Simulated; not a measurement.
# Structure of MnS

MnS in the cubic space group Pm3̄m; a = 2.982 Å. This is the relaxed structure, by PBEsol.

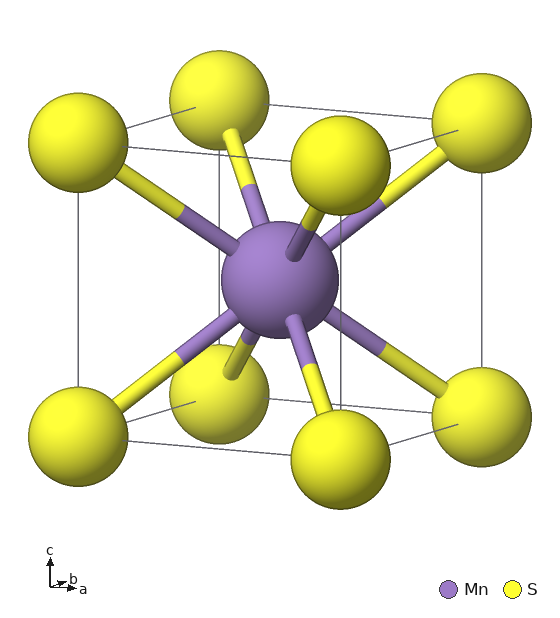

Thin lines mark the conventional cell.

Each Mn has eight S neighbours, 2.58 Å away, at the corners of a regular cube. The MnS₈ cubes share faces, edges and corners with one another. Each S is bound to eight Mn. Taken together, the bonds run through the whole crystal in three dimensions.

With 1 formula unit in a cell of 26.5 Å³ the density is 5.45 g/cm³. The structure is taken as given: this run doesn't tell whether it is the form that the compound takes at room conditions.

The run (cell relaxation, PBEsol, spin-polarised, MnS, 4 atoms, k-mesh 14×14×14, cutoff 420 eV) took 8.8 s on 4 threads of Arm Neoverse V1, shared host.
